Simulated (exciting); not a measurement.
# X-ray absorption near the O K edge of TaAlO₄ from the Bethe–Salpeter equation

TaAlO₄ in the orthorhombic space group Cmmm, with a = 6.449 Å, b = 6.560 Å and c = 3.014 Å. The absorbing O atom has two Al at 1.95 Å and one Ta at 1.99 Å as nearest neighbours. The O K edge comes from the Bethe–Salpeter equation on LDA bands in exciting, an all-electron program, with 29 empty bands on 3 × 3 × 5 k-points and a Lorentzian half width of 0.45 eV. The legend names which part of the interaction between the excited electron and the core hole is kept.

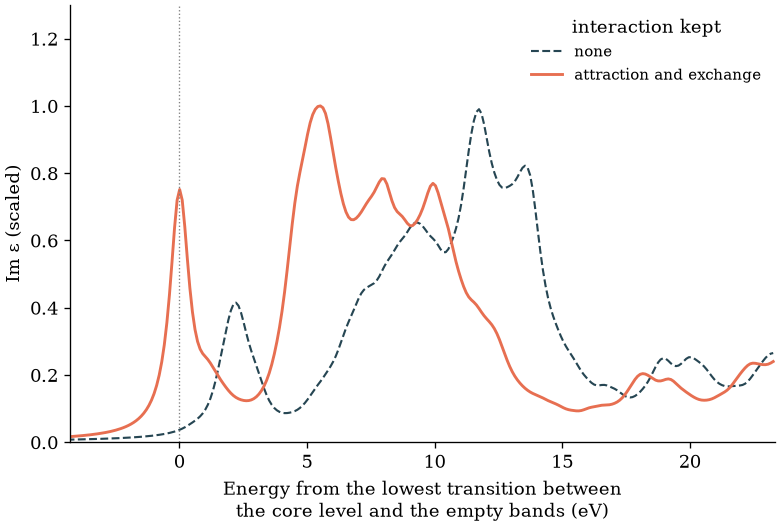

In the range drawn the curve without any interaction is highest at 11.7 eV, the one with the full interaction at 5.5 eV. Of the absorption drawn, the part below 3 eV rises from 8 to 15 %: the attraction between the electron and the hole moves weight down. The first bright line lies within 0.1 eV of the plot's zero. On 45 k-points such energies aren't converged. With 45 k-points the small features at higher energy aren't all real. The crystal has two inequivalent O sites; this is one of them. Whether TaAlO₄ takes this structure at room conditions isn't tested here.

Values given without a source come from calculations.

Wall times of the underlying runs (exciting, LDA, LAPW, TaAlO4, 6 atoms, k-mesh 3×3×5), on shared hosts:

| run | empty bands | hardware | wall time |
| --- | --- | --- | --- |
| SCF | – | 4 MPI ranks of Intel Xeon at 2.70GHz | 93 s |
| core-level BSE, from stored matrix elements | 29 | 4 MPI ranks of Intel Xeon at 2.70GHz | 12 min |
| independent-particle core spectrum, from stored matrix elements | 29 | 4 threads of Intel Xeon at 2.70GHz | 4.5 s |

Each time is that of one step. Some steps read the files of earlier runs, which need not all be listed here.
